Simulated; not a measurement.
**The cluster SrS₂: reading failed and doubtful runs**

3 inputs were typed for the cluster SrS₂. Each is run as it stands; the log then has to tell whether the result can be used.

Program: an electronic-structure code, Gaussian basis. Level of theory: the settings change from run to run. These are calculated values, not measurements.

7 further runs of the same task are left out: 7 set aside as unsound or not needed. Runs told in other sessions of the task aren't counted.

### Step 1. The molecule

The geometry comes from an earlier relaxation with PBE0-D4 in a triple-zeta def2 set; it is a stationary point. Sr takes a core potential in def2 sets; no spin-orbit term is included.

3 atoms, charge 0, spin multiplicity 1.

Atoms are counted from 1 here; the program's logs count them from 0.

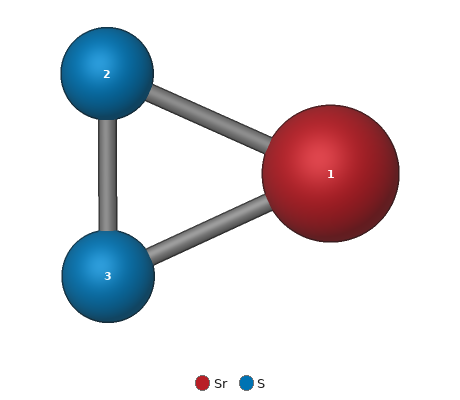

The geometry (strontium red, sulfur blue); atoms are numbered from 1 in the order of the file.

As a file:

```xyz
3

Sr   -0.6281   -0.8820   -1.1307
S    -0.6249    0.4598    1.0722
S     1.2530    0.4222    0.0584
```

### Step 2. Input 1

File in.yaml:

```yaml
crystal:
  periodic: [false, false, false]
  atoms:
    - {symbol: Sr, position_ang: [-0.628073, -0.882001, -1.130681]}
    - {symbol: S, position_ang: [-0.624886, 0.459794, 1.072236]}
    - {symbol: S, position_ang: [1.252959, 0.422207, 0.058444]}
basis:
  gaussian: {orbitals: def2-SVP, fitting: {mean_field: cc-pVTZ-jkfit}}
hamiltonian: {xc: {name: revPBE0}, dispersion: d3bjatm}
scf: {omitted_lower_state_checks: [starts]}
output: {forces: true}
```

Launch:

```sh
$ dft run in.yaml --threads 4 --pin off --events-out ev --progress --plain --max-ram 3916MiB
```

The log of the run:

```text
Functional definition: revPBE0
  name "revPBE0"
  cite "Zhang & Yang, Phys. Rev. Lett. 80, 890 (1998) doi:10.1103/PhysRevLett.80.890"
  cite "Adamo & Barone, J. Chem. Phys. 110, 6158 (1999) doi:10.1063/1.478522"
  cite "Perdew, Burke & Ernzerhof, Phys. Rev. Lett. 77, 3865 (1996) doi:10.1103/PhysRevLett.77.3865"
  parameter a = 0.25
  parameter kappa = 1.245
  parameter beta = 0.06672455060314922
  exchange = (1 - a)*pbe_x(kappa = kappa, mu = beta*pi^2/3) + a*exact_x
  correlation = pbe_c(beta = beta)
these checks for a lower state are left out or cut short: starts
Error: <dir> the basis set cc-pVTZ-JKFIT has no functions for Sr
```

Wall time 0.05 s (4 threads of Arm Neoverse V2, shared host).

What is wrong: Refused before any calculation. The fitting set named has no entry for an element of this molecule. Cure: leave the fitting key out, or name a set that covers all elements and suits the basis.

### Step 3. Input 2

File in.yaml:

```yaml
crystal:
  periodic: [false, false, false]
  atoms:
    - {symbol: Sr, position_ang: [-1.186886, -1.666740, -2.136678]}
    - {symbol: S, position_ang: [-1.180864, 0.868884, 2.026234]}
    - {symbol: S, position_ang: [2.367751, 0.797856, 0.110444]}
basis:
  gaussian: {orbitals: def2-SVP}
hamiltonian: {xc: {name: wB97}}
scf: {lower_state_search: off}
```

The command is unchanged.

The log of the run:

```text
Functional definition: wB97
  name "wB97"
  cite "Chai & Head-Gordon, J. Chem. Phys. 128, 084106 (2008) doi:10.1063/1.2834918"
  cite "Becke, J. Chem. Phys. 107, 8554 (1997) doi:10.1063/1.475007"
  parameter omega = 0.4/bohr
  parameter cx1 = 1.13116
  parameter cx2 = -2.74915
  parameter cx3 = 12.0900
  parameter cx4 = -5.71642
  parameter css1 = -2.55352
  parameter css2 = 11.8926
  parameter css3 = -26.9452
  parameter css4 = 17.0927
  parameter cos1 = 3.99051
  parameter cos2 = -17.0066
  parameter cos3 = 1.07292
  parameter cos4 = 8.88211
  # The coefficients of nought are those of the uniform gas.
  exchange = spin_sum(e_x_unif_sr(omega)*poly(b97_u_x, 1, cx1, cx2, cx3, cx4)) + exact_x_lr(omega)
  correlation = spin_sum(e_c_pw_same_spin*poly(b97_u_same, 1, css1, css2, css3, css4))
      + integral(e_c_pw_opposite_spin*poly(b97_u_opposite, 1, cos1, cos2, cos3, cos4))
these checks for a lower state are left out or cut short: stability, starts, cluster_reference, orbital_swaps, neighbouring_geometries, increment
691 factors; their error is unknown
255 factors; integrals over basis functions are off by at most 3.7e-5 eV
mean field evaluation 1: about -22485.2034 eV, gradient 2.5e1 eV
mean field evaluation 2: about -22138.9979 eV, gradient 1.6e2 eV
mean field evaluation 4: about -22489.7908 eV, gradient 5.7e0 eV
mean field evaluation 8: about -22490.8520 eV, gradient 1.3e0 eV
mean field evaluation 16: about -22490.8860 eV, gradient 1.6e-1 eV
mean field -22490.88681267 eV, -826.5248454949 hartree, gradient 3.3e-6 eV, S^2 0.000000; 0 other end points of the search recorded, 0 dependent functions left out
reference -22490.88680065 eV, -826.5248450532 hartree; 21, 21 occupied and 38, 38 virtual orbitals, 691 factors
Total energy: -22490.88680065 eV, -826.5248450532 hartree
Checks for a lower state left out: stability, starts, cluster_reference, orbital_swaps, neighbouring_geometries, increment
```

Wall time 0.9 s (4 threads of Arm Neoverse V2, shared host).

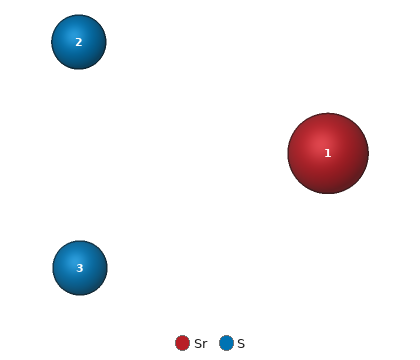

The geometry of this input.

What is wrong: The run converged, but a converged run isn't a right one. The coordinates are in bohr but typed as ångström. The shortest distance is 4.03 Å (S2–S3), against 2.13 Å in the relaxed molecule. Its energy is no property of the relaxed molecule. To mend it, take the coordinates from the file in ångström.

### Step 4. Input 3

File in.yaml:

```yaml
crystal:
  periodic: [false, false, false]
  atoms:
    - {symbol: Sr, position_ang: [-0.628073, -0.882001, -1.130681]}
    - {symbol: S, position_ang: [-0.624886, 0.459794, 1.072236]}
    - {symbol: S, position_ang: [1.252959, 0.422207, 0.058444]}
basis:
  gaussian: {orbitals: def2-TZVP, fitting: {mean_field: def2-universal-jkfit}}
hamiltonian: {xc: {name: TPSS}}
output: {forces: true}
```

The command is unchanged.

The log of the run:

```text
Error: YAML parse error: error: line 9 column 19: hamiltonian.xc: no functional is named "TPSS"; the names, which are not case-sensitive, are SVWN5, SPW92, PBE, PBE0, PBEsol, revPBE, revPBE0, RPBE, rPW86-PBE, HSE06, wPBEh, LC-wPBE, HISS, HF, BLYP, B3LYP, B3LYP5, BHLYP, CAM-B3LYP, r2SCAN, r2SCANh, r2SCAN0, r2SCAN50, B97, wB97, wB97X, wB97X-V, B97M-V, wB97M-V, B2PLYP, B2GP-PLYP, PBE0-DH, PBE-QIDH
  --> <input>:9:19
   |
 7 | basis:
 8 |   gaussian: {orbitals: def2-TZVP, fitting: {mean_field: def2-universal-jkfit}}
 9 | hamiltonian: {xc: {name: TPSS}}
   |                   ^ hamiltonian.xc: no functional is named "TPSS"; the names, which are not case-sensitive, are SVWN5, SPW92, PBE, PBE0, PBEsol, revPBE, revPBE0, RPBE, rPW86-PBE, HSE06, wPBEh, LC-wPBE, HISS, HF, BLYP, B3LYP, B3LYP5, BHLYP, CAM-B3LYP, r2SCAN, r2SCANh, r2SCAN0, r2SCAN50, B97, wB97, wB97X, wB97X-V, B97M-V, wB97M-V, B2PLYP, B2GP-PLYP, PBE0-DH, PBE-QIDH
10 | output: {forces: true}
   |
```

Wall time 0.05 s (4 threads of Arm Neoverse V2, shared host).

What is wrong: Refused before any calculation. The method's name isn't one that the program takes here. Cure: name a functional that the program knows.

### Step 5. Summary

| input | level | ended | cause | time |
| --- | --- | --- | --- | --- |
| 1 | revPBE0/def2-SVP | refused | the fitting set named has no entry for an element of this molecule | 0.05 s |
| 2 | wB97/def2-SVP | converged | the coordinates are in bohr but typed as ångström | 0.9 s |
| 3 | TPSS/def2-TZVP | refused | the method's name isn't one that the program takes here | 0.05 s |

2 refused, 1 converged. A refusal costs next to no computing time. The dangerous case is the input that converges on a wrong geometry, charge, spin, basis or grid: often only a look at the input shows it.
